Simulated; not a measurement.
# LaAl₂Ge₂: valence photoemission at five photon energies

LaAl₂Ge₂, trigonal, space group P3̄m1 (No. 164), a = 4.297 Å and c = 7.013 Å. Calculated with the LDA+U functional (a plane-wave cutoff of 420 eV and 12 × 12 × 6 k-points); the density of states was taken on 18 × 18 × 8 k-points. An effective U acts on La f (6 eV). Each shell's density of states is weighted with its atomic cross section and broadened (Gaussian of 0.3 eV, Lorentzian of 0.1 eV growing by 0.03 eV per eV of depth).

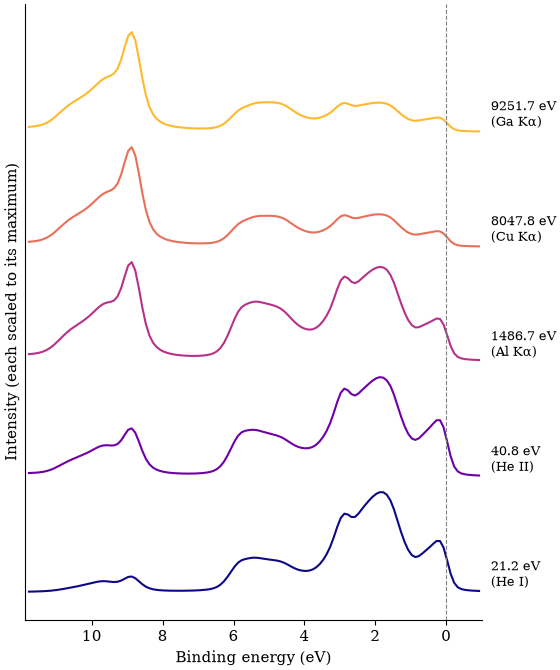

Shares of the plotted intensity:

| photon energy | La 5d (%) | Ge 4s (%) | Ge 4p (%) | Al 3p (%) |
| --- | --- | --- | --- | --- |
| 21.2 eV (He I) | 62 | 0 | 34 | 2 |
| 40.8 eV (He II) | 45 | 8 | 16 | 15 |
| 1486.7 eV (Al Kα) | 22 | 28 | 32 | 2 |
| 8047.8 eV (Cu Kα) | 10 | 55 | 21 | 0 |
| 9251.7 eV (Ga Kα) | 9 | 57 | 20 | 0 |

Ge 4s gives 0 % of the plotted intensity at 21.2 eV and 57 % at 9251.7 eV. The share of Ge 4p dips to 16 % at 40.8 eV. Other strong lines lie outside the plot: La 5p at 17.0 eV (with 40.8, 1486.7, 8047.8 and 9251.7 eV photons) and Ge 3d at 24.4 eV (with 40.8, 1486.7, 8047.8 and 9251.7 eV photons). Measured levels of such inner shells lie deeper. Spin–orbit coupling, left out here, splits the La 5p line.

The levels are Kohn–Sham ones, so measured peaks can lie elsewhere, and satellites and background are missing.

The run (SCF, bands and DOS, LDA+U, LaAl2Ge2, 5 atoms, k-mesh 12×12×6, cutoff 420 eV, dense mesh 18×18×8) took 36 s on 2 threads of Arm Neoverse V2, shared host.
